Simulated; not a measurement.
# Structure of ZrH

ZrH (space group P4₂/mmc, No. 131), with a = 3.188 Å and c = 4.996 Å. This is the relaxed structure, by PBEsol.

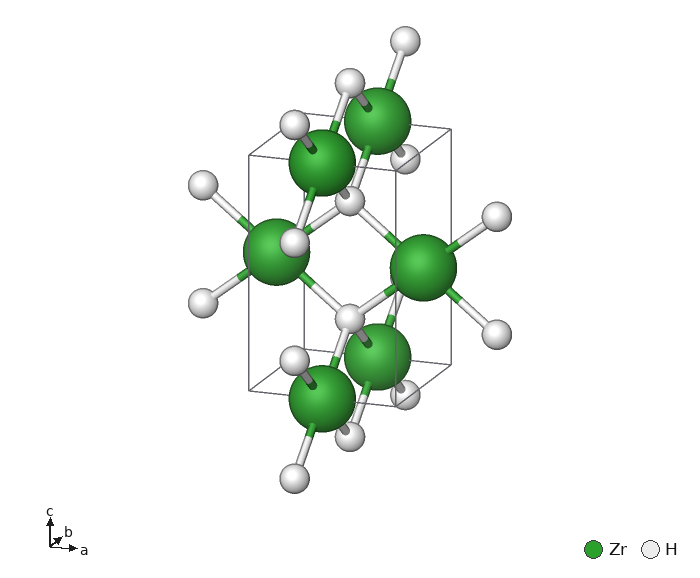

The frame is the conventional cell. Atoms beyond the cell are drawn where they complete the neighbours of those inside.

Each Zr has four H neighbours, 2.03 Å away. Each H is bound to four Zr. Taken together, the bonds run through the whole crystal in three dimensions.

With 2 formula units in a cell of 50.8 Å³ the density is 6.03 g/cm³. Whether ZrH takes this structure at room conditions isn't tested here.

Measured cost: 64 s on 1 thread of Intel Xeon Platinum 8375C at 2.90GHz (Ice Lake), shared host (cell relaxation, PBEsol, ZrH, 4 atoms, k-mesh 12×12×8, cutoff 420 eV).
